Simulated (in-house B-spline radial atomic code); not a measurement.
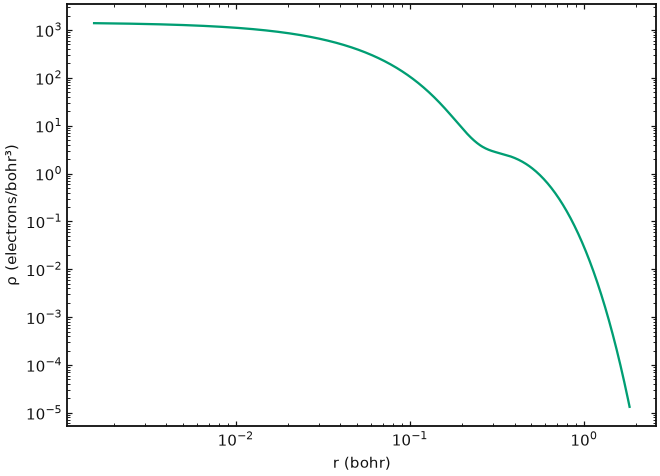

Al⁹⁺ (Z = 13, 4 electrons) in the configuration [He] 2s2. Method: non-relativistic LDA (Slater, VWN5), spin-polarised, spherical fractional occupations, point nucleus, basis-set limit; computed with an in-house B-spline radial code.

The plot shows the electron density ρ(r) on a logarithmic scale.

Describe it and give its main numbers.

Answer. The density falls from 1400 electrons/bohr³ at the inner end (r = 0.0015 bohr) to 0.001 at r = 1.38 bohr, a common measure of the size of an atom or ion. The highest occupied orbital, 2s (⟨r⟩ = 0.524 bohr, −376.4 eV), is also the most diffuse and sets the fall-off far out: over the last part drawn ln ρ falls by 9.5 per bohr, against 2√(−2ε) = 11 for the pure exponential. At the nucleus d ln ρ/dr is −26 per bohr, near the cusp value −2Z = −26. The steps in the slope mark the shells; the radial density has its minima at 0.27 bohr.

Cost: the run behind this took 0.18 s of wall time on one thread (processor not recorded).
